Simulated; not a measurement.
# ε₂ of AlAs by PBEsol, LDA and PBE

AlAs, cubic, space group F4̄3m (No. 216); a = 5.661 Å. The same cell was run with PBEsol, LDA and PBE on 10 × 10 × 10 k-points, for independent particles. The plot shows ε₂.

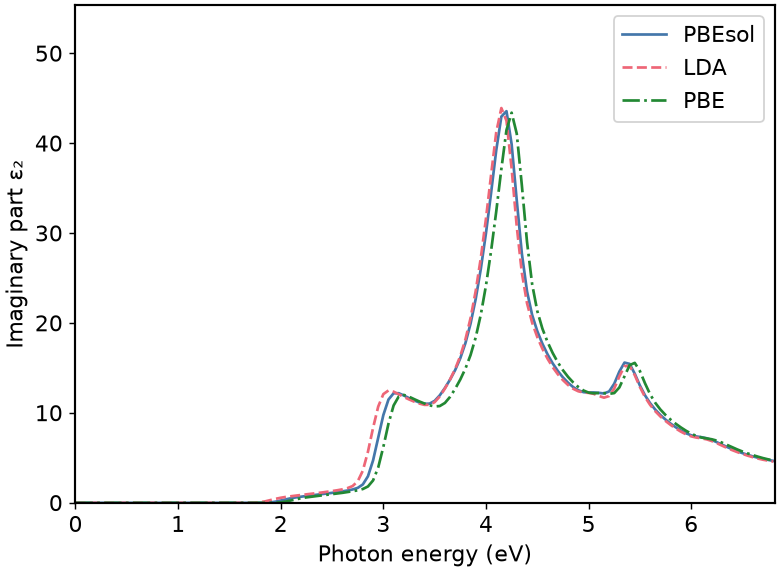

| functional | smallest vertical gap (eV) | ε∞ | one peak of ε₂ (eV) |
| --- | --- | --- | --- |
| PBEsol | 1.96 | 10.18 | 4.2 |
| LDA | 1.85 | 10.33 | 4.2 |
| PBE | 2.05 | 9.87 | 4.2 |

PBE opens the widest vertical gap, 2.05 eV, 0.20 eV more than LDA, and has the lowest ε∞. Moved up by 0.10 eV, the curve of LDA stays within 5 % of the tallest peak from that of PBE. Small bumps can be left over from the k-mesh. The attraction between electron and hole is left out; it would move strength to lower energies. Local fields are left out. With PBEsol the smallest gap of all, 1.44 eV on the mesh, is indirect; the weak absorption that sets in there needs phonons and is missing here. All of these functionals as a rule give too small a gap.

Values given without a source come from calculations.

Run times and hardware (SCF and optical response, AlAs, 2 atoms, k-mesh 7×7×7, cutoff 420 eV, dense mesh 10×10×10), all on 4 threads of Arm Neoverse V1, shared host:

| level | wall time |
| --- | --- |
| PBE | 9.1 s |
| LDA | 9.5 s |
| PBEsol | 9.3 s |
